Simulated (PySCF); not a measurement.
Single-point calculation of CF₂

- system: CF₂
- method: r2SCAN/def2-SVPD, RKS (PySCF 2.14.0)

The geometry comes from this level: GFN2-xTB.

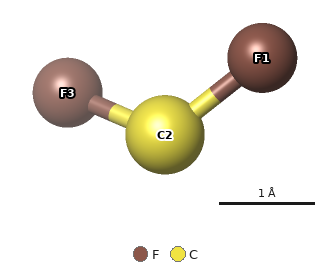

The structure (ball-and-stick view, seen at a tilt; atoms are numbered from 1 in the order of the input). Bond lengths as drawn: C–F 1.32 Å.

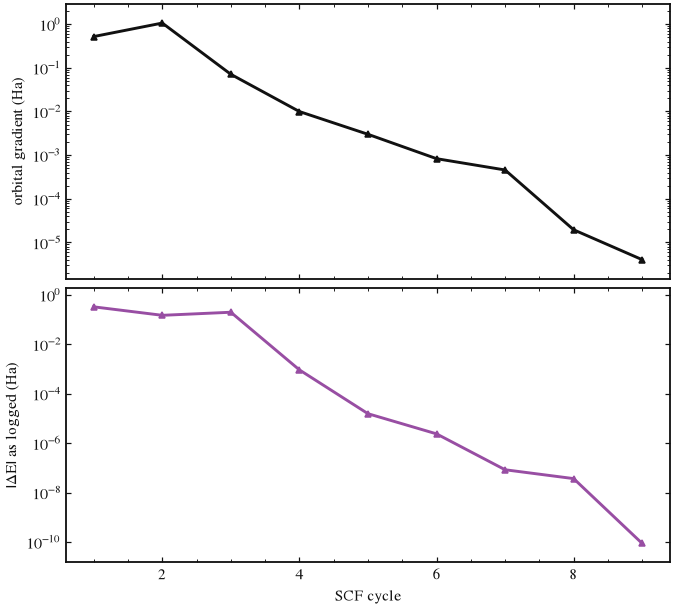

Convergence of the self-consistent field: orbital gradient and size of the energy change against the SCF cycle. The residual comes down, with one marked jump up, by a factor of about 2, at step 2.

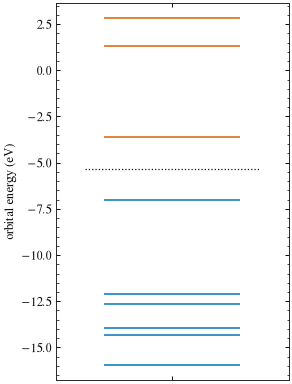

Orbital energies near the frontier; the dotted line parts filled from empty levels, and levels within 0.02 eV of each other stand side by side. Highest filled −7.01 eV, lowest empty −3.63 eV, 3.38 eV apart.

The input that produced these results follows, with the program's output.

### The input (job.py)
```python
from pyscf import gto, dft

mol = gto.M(
    atom='''
F      0.396940     1.032800     0.332770
C      0.326820    -0.272180     0.149730
F     -0.723760    -0.760620    -0.482500
''',
    spin=0,
    verbose=4,
    max_memory=1860,
    charge=0,
    basis='def2-svpd',
)

mf = dft.RKS(mol, xc='r2scan')
mf.conv_tol = 1e-10
mf.grids.level = 4
mf.kernel()
if not mf.converged:
    mf = mf.newton().run(mf.mo_coeff, mf.mo_occ)

energy = mf.e_tot
print('E(%s) = %.9f' % ('R2SCAN', energy))
```

Command:
```bash
OMP_NUM_THREADS=1 python job.py
```

### Log
```
PySCF version 2.14.0

[INPUT] num. atoms = 3
[INPUT] num. electrons = 24
[INPUT] charge = 0
[INPUT] spin (= nelec alpha-beta = 2S) = 0
[INPUT] symmetry False subgroup None
[INPUT] Mole.unit = angstrom
[INPUT] Symbol           X                Y                Z      unit          X                Y                Z       unit  Magmom
[INPUT]  1 F      0.396940000000   1.032800000000   0.332770000000 AA    0.750107887885   1.951709141451   0.628844162472 Bohr   0.0
[INPUT]  2 C      0.326820000000  -0.272180000000   0.149730000000 AA    0.617600292030  -0.514345656584   0.282948692631 Bohr   0.0
[INPUT]  3 F     -0.723760000000  -0.760620000000  -0.482500000000 AA   -1.367708179915  -1.437363484867  -0.911792855103 Bohr   0.0

nuclear repulsion = 62.2167725375742
number of shells = 26
number of NR pGTOs = 96
number of NR cGTOs = 66
basis = def2-svpd
ecp = {}

******** <class 'pyscf.dft.rks.RKS'> ********
method = RKS
initial guess = minao
damping factor = 0
level_shift factor = 0
DIIS = <class 'pyscf.scf.diis.CDIIS'>
diis_start_cycle = 1
diis_space = 8
diis_damp = 0
SCF conv_tol = 1e-10
SCF conv_tol_grad = None
SCF max_cycles = 50
direct_scf = True
direct_scf_tol = 1e-13
XC library pyscf.dft.libxc version 7.0.0
    S. Lehtola, C. Steigemann, M. J.T. Oliveira, and M. A.L. Marques.,  SoftwareX 7, 1–5 (2018)
XC functionals = r2scan
    J. W. Furness, A. D. Kaplan, J. Ning, J. P. Perdew, and J. Sun.,  J. Phys. Chem. Lett. 11, 8208-8215 (2020)
    J. W. Furness, A. D. Kaplan, J. Ning, J. P. Perdew, and J. Sun.,  J. Phys. Chem. Lett. 11, 9248-9248 (2020)
    J. W. Furness, A. D. Kaplan, J. Ning, J. P. Perdew, and J. Sun.,  J. Phys. Chem. Lett. 11, 8208-8215 (2020)
    J. W. Furness, A. D. Kaplan, J. Ning, J. P. Perdew, and J. Sun.,  J. Phys. Chem. Lett. 11, 9248-9248 (2020)
radial grids:
    Treutler-Ahlrichs [JCP 102, 346 (1995); DOI:10.1063/1.469408] (M4) radial grids

becke partition: Becke, JCP 88, 2547 (1988); DOI:10.1063/1.454033
pruning grids: <function nwchem_prune>
grids dens level: 4
symmetrized grids: False
atomic radii adjust function: <function treutler_atomic_radii_adjust>
small_rho_cutoff = 0
Set gradient conv threshold to 1e-05
Initial guess from minao.
tot grids = 86280
init E= -237.681688387327
  HOMO = -0.252731919686273  LUMO = -0.096806853536485  gap/eV = 4.24294
cycle= 1 E= -237.355753266012  delta_E= 0.326  |g|= 0.52  |ddm|= 1.96
  HOMO = -0.282737325033156  LUMO = -0.169065027145772  gap/eV = 3.09318
cycle= 2 E= -237.20727164913  delta_E= 0.148  |g|= 1.06  |ddm|= 0.908
  HOMO = -0.25602013412645  LUMO = -0.137432308609562  gap/eV = 3.22694
cycle= 3 E= -237.404093212902  delta_E= -0.197  |g|= 0.071  |ddm|= 0.669
  HOMO = -0.25577814606309  LUMO = -0.131705384059368  gap/eV = 3.37619
cycle= 4 E= -237.405011482451  delta_E= -0.000918  |g|= 0.00996  |ddm|= 0.0707
  HOMO = -0.258390138255165  LUMO = -0.134205294710889  gap/eV = 3.37924
cycle= 5 E= -237.405026952349  delta_E= -1.55e-05  |g|= 0.003  |ddm|= 0.0154
  HOMO = -0.257549481725874  LUMO = -0.133498474673356  gap/eV = 3.37560
cycle= 6 E= -237.405029321697  delta_E= -2.37e-06  |g|= 0.00083  |ddm|= 0.00595
  HOMO = -0.257556101020756  LUMO = -0.133511864532431  gap/eV = 3.37542
cycle= 7 E= -237.405029405389  delta_E= -8.37e-08  |g|= 0.000457  |ddm|= 0.000768
  HOMO = -0.257582427251645  LUMO = -0.133540252130895  gap/eV = 3.37536
cycle= 8 E= -237.405029442041  delta_E= -3.67e-08  |g|= 1.95e-05  |ddm|= 0.00031
  HOMO = -0.257588063915763  LUMO = -0.133544284905124  gap/eV = 3.37540
cycle= 9 E= -237.405029442128  delta_E= -8.73e-11  |g|= 4.03e-06  |ddm|= 4.89e-05
  HOMO = -0.257588499086105  LUMO = -0.133544439905415  gap/eV = 3.37541
Extra cycle  E= -237.405029442122  delta_E= 6.37e-12  |g|= 6.87e-06  |ddm|= 1.21e-05
converged SCF energy = -237.405029442122
E(R2SCAN) = -237.405029442
```

### Summary

- outcome: converged
- total energy: −237.405029 hartree
- basis functions: 66
- HOMO: −7.01 eV
- LUMO: −3.63 eV
- dipole moment: 0.99 D
- hardware: 1 thread of Arm Neoverse V1, 24 GiB of memory available, shared host
- wall time: 7.2 s
- peak memory: 0.35 GiB
